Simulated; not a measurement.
# A series of single points on Cu3Sn

System: Cu3Sn (4 atoms in the cell).
Method: DFT PBEsol, scalar-relativistic, plane waves, PAW, PAW set soft_1, no spin polarisation.

The 5 runs differ only in the geometry, by a strain of the cell at fixed fractional positions. Against run 3, the strain is εxx = η. The structure derives from a Materials Project entry.

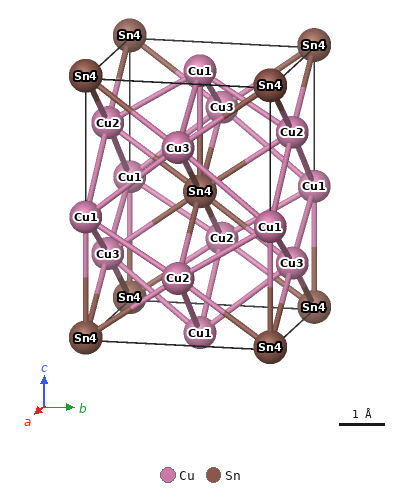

Figure 1. The structure of run 3 (ball-and-stick view of the cell 2 times as large as that of the calculation, set on its symmetry axes, seen slightly off an axis; atoms are numbered from 1 in the order of the input). An atom can appear more than once, as a periodic image.

**Input of run 3**
```yaml
crystal:
  lattice:
    - [0.0, 3.0259643603, 3.0259643603]
    - [3.0259643603, 0.0, 3.0259643603]
    - [3.0259643603, 3.0259643603, 0.0]
  atoms:
    - { symbol: Cu, position: [0.5289990197, 0.4710009803, 0.4710009803] }
    - { symbol: Cu, position: [0.7454111738, 0.7545888262, 0.7545888262] }
    - { symbol: Cu, position: [0.2454111738, 0.2545888262, 0.2545888262] }
    - { symbol: Sn, position: [-0.0106104675, 0.0106104675, 0.0106104675] }
basis:
  ecutwfc: 520.0
kpoints:
  mp_grid: { grid: [12, 12, 12] }
hamiltonian:
  xc: pbesol
  pseudopotentials: { kind: paw, paw: { folder: soft_1 } }
scf:
  occupations: { method: gaussian, width: 0.15 }
output:
  forces: true
  stress: true
  eigenvalues: true
```

Command:
```bash
dft run input.yaml --threads 2 --pin off --max-ram 4096MiB --backend cpu --events-out ev --progress --plain --runs-dir out
```

Lattice vectors (Å) and fractional positions of run 3:
```
   0.000000    3.025964    3.025964
   3.025964    0.000000    3.025964
   3.025964    3.025964    0.000000
Cu  0.528999  0.471001  0.471001
Cu  0.745411  0.754589  0.754589
Cu  0.245411  0.254589  0.254589
Sn -0.010610  0.010610  0.010610
```

Run 4 differs from it as follows:
```diff
-    - [3.0259643603, 0.0, 3.0259643603]
-    - [3.0259643603, 3.0259643603, 0.0]
+    - [3.1318731129, 0.0, 3.0259643603]
+    - [3.1318731129, 3.0259643603, 0.0]
```

**Results, with one run withheld**

```tsv
run	strain parameter η (%)	free energy per atom, from the lowest run given (meV)	pressure (GPa)
1	−7.0000	44.52	13.24
2	−3.5000	12.59	6.57
3	0.0000	0.00	1.27
4	3.5000	?	?
5	7.0000	15.95	−6.34
```

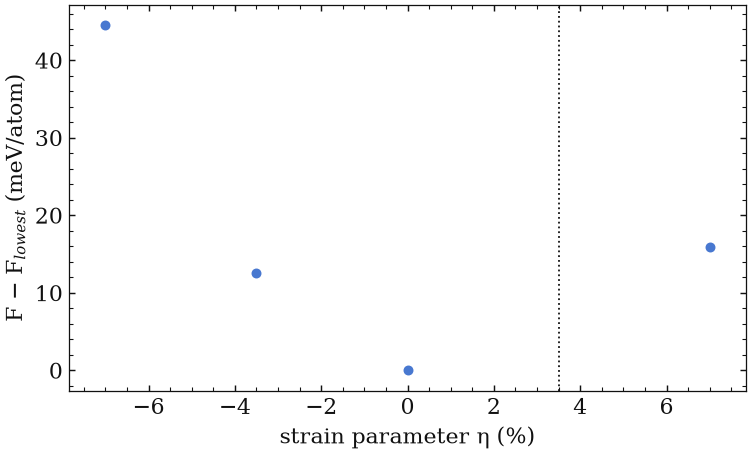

Figure 2. Free energy per atom of the runs given; the dotted line marks run 4.

What should run 4 give?

A quadratic polynomial in the coordinate, fitted to the 4 runs given, misses them by at most 1.23 meV per atom. With x = η + 0.8750, it reads F = 1.3104 − 3.1041 x + 0.63271 x² (meV per atom). At run 4 it gives −0.16 meV per atom, and the run itself gives 2.39. The fit has its minimum at η = 1.5780 %. The fit misses that run by 2.55 meV per atom.

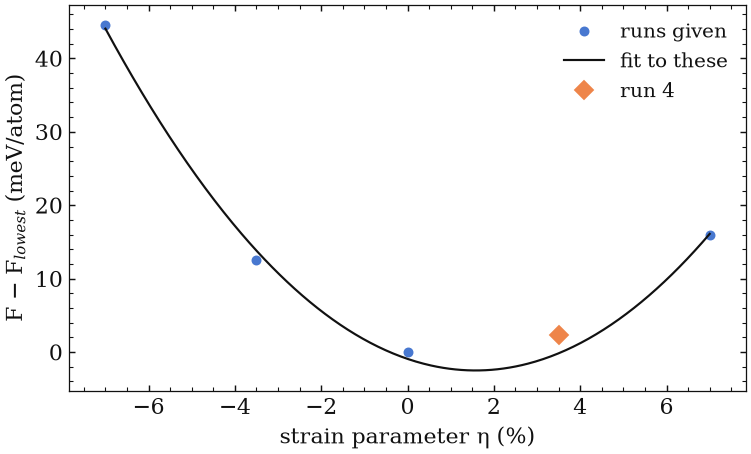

Figure 3. The fit and the withheld run.

**Output, shortened to warnings, some set-up lines, iterations and results (run 4)**
```
Warning: [file] the record states the generating functional pbe (its physics header spells it `PBE`), which answers neither for hamiltonian.xc's functional nor for the pbesol family's — results may be inconsistent (PPs are generated against a specific XC)
Warning: [file] the record states the generating functional pbe (its physics header spells it `PBE`), which answers neither for hamiltonian.xc's functional nor for the pbesol family's — results may be inconsistent (PPs are generated against a specific XC)
Basis set: ecut = 520 eV, 1515 PW (Γ), exchange–correlation on 64×72×72 points (8 copies of the dense FFT grid, shifted against one another)
Symmetry: 8 space group operations
k-points: 163 of 1728 (time reversal used)
Initial density: superposition of atomic densities (chi_scale 0.1, normalization cell, long waves kept (reshape's long-wave potential 0.00 eV rms))
[...]
SCF iter   1: F=—  HF=-25718.942402 eV  |F-HF|=—  |Δ(HF+E_count)|=         —  Δρ=2.26e-1  dr2=1.87e1  ethr=3.10e-3  ⟨swp⟩=6.5  Hψ=25986  notcnv=0  defer=8
SCF iter   2: F=—  HF=-25716.501181 eV  |F-HF|=—  |Δ(HF+E_count)|=    2.44e0  Δρ=6.29e-2  dr2=1.96e0  ethr=3.10e-3  ⟨swp⟩=2.0  Hψ=14495  notcnv=0  defer=338
SCF iter   3: F=—  HF=-25716.036165 eV  |F-HF|=—  |Δ(HF+E_count)|=   4.65e-1  Δρ=4.02e-2  dr2=8.43e-1  ethr=2.76e-3  ⟨swp⟩=2.0  Hψ=9090  notcnv=0  defer=334
SCF iter   4: F=—  HF=-25715.883699 eV  |F-HF|=—  |Δ(HF+E_count)|=   1.52e-1  Δρ=8.04e-3  dr2=3.95e-2  ethr=1.19e-3  ⟨swp⟩=2.0  Hψ=9899  notcnv=0  defer=335
SCF iter   5: F=—  HF=-25715.910423 eV  |F-HF|=—  |Δ(HF+E_count)|=   2.67e-2  Δρ=2.69e-3  dr2=2.52e-3  ethr=5.56e-5  ⟨swp⟩=2.0  Hψ=11809  notcnv=0  defer=334
SCF iter   6: F=—  HF=-25715.911159 eV  |F-HF|=—  |Δ(HF+E_count)|=   7.36e-4  Δρ=1.34e-3  dr2=5.48e-4  ethr=3.54e-6  ⟨swp⟩=2.0  Hψ=12452  notcnv=0  defer=334
SCF iter   7: F=—  HF=-25715.911071 eV  |F-HF|=—  |Δ(HF+E_count)|=   8.88e-5  Δρ=3.26e-4  dr2=6.18e-5  ethr=7.72e-7  ⟨swp⟩=2.0  Hψ=12125  notcnv=0  defer=334
SCF iter   8: F=—  HF=-25715.911081 eV  |F-HF|=—  |Δ(HF+E_count)|=   1.06e-5  Δρ=1.04e-4  dr2=9.93e-6  ethr=8.71e-8  ⟨swp⟩=2.0  Hψ=9558  notcnv=0  defer=334
SCF iter   9: F=—  HF=-25715.911079 eV  |F-HF|=—  |Δ(HF+E_count)|=   2.03e-6  Δρ=2.81e-5  dr2=5.39e-7  ethr=1.40e-8  ⟨swp⟩=2.0  Hψ=10464  notcnv=0  defer=334
SCF iter  10: F=-25715.911079 eV  HF=-25715.911079 eV  |F-HF|=2.25e-8  |Δ(HF+E_count)|=   2.27e-7  Δρ=6.19e-6  dr2=1.92e-8  ethr=1.41e-10  ⟨swp⟩=10.4  Hψ=34151  notcnv=0
SCF 1 converged in 10 iterations: F = -25715.911079 eV  dr2 = 1.92e-8
SCF converged after 10 iterations
Free energy (F): -25715.911079 eV
Harris-Foulkes:  -25715.911079 eV  (|F-HF|=2.25e-8)
Internal energy: -25715.899271 eV  (E = F + TS)
E sigma→0 (E₀):  -25715.905175 eV
Entropy (-TS):   -0.011808 eV (-2.952 meV/atom)
Fermi energy:    15.807733 eV
--- Per-component energies (eV) ---
  E_band       = -1175.156852
  E_kinetic    = 953.599239
  E_local      = -15321.321036  (includes V_loc(G=0)·N_el)
  E_nonlocal   = 2832.750985
  E_hartree    = 6631.990974
  E_xc         = -330.165333
  E_vxc        = -346.843618  (∫ρ·V_xc dr)
  E_paw        = -9640.183069  (= ΣΔE_a)
  E_vpaw       = -2557.332414  (= ΣTr[D̂ρ^β])
  E_aug_tail   = 0.001109  (compensation charges beyond the density's cutoff)
  E_ewald      = -10843.475588
  E_core_change = 0.903448  (= ΣΔE_core)
  E_smearing   = -0.011808  (= −TS)
  E_closure    = -0.000000  (closes the sum)
  Σ components = -25715.911079   (vs F -25715.911079, Δ=0.00e0)
--- Forces (eV/Å), atoms counted from 1 ---
  atom   1  Cu     0.55159406     0.00000000    -0.00000000
  atom   2  Cu    -0.08458912    -0.00000000    -0.00000000
  atom   3  Cu    -0.08458912     0.00000000     0.00000000
  atom   4  Sn    -0.38242350     0.00000000    -0.00000000
  max |Σ_I F_I| component: 7.69e-6 eV/Å
--- Stress (GPa, compression-positive) ---
       -2.766373      -0.000000       0.000000
       -0.000000      -3.047579      -0.000000
        0.000000      -0.000000      -3.047579
  P = ⅓ Tr σ = -2.9538 GPa (-29.538 kbar)
```

The program warns: the PAW datasets were made with another functional.

Run times: 5 timed runs behind this (PBEsol single point; inputs of 4 atoms) took 60 to 65 s of wall time each (median 62 s), on 2 threads of Arm Neoverse N1. The hosts were shared with other jobs. The program was a development build.
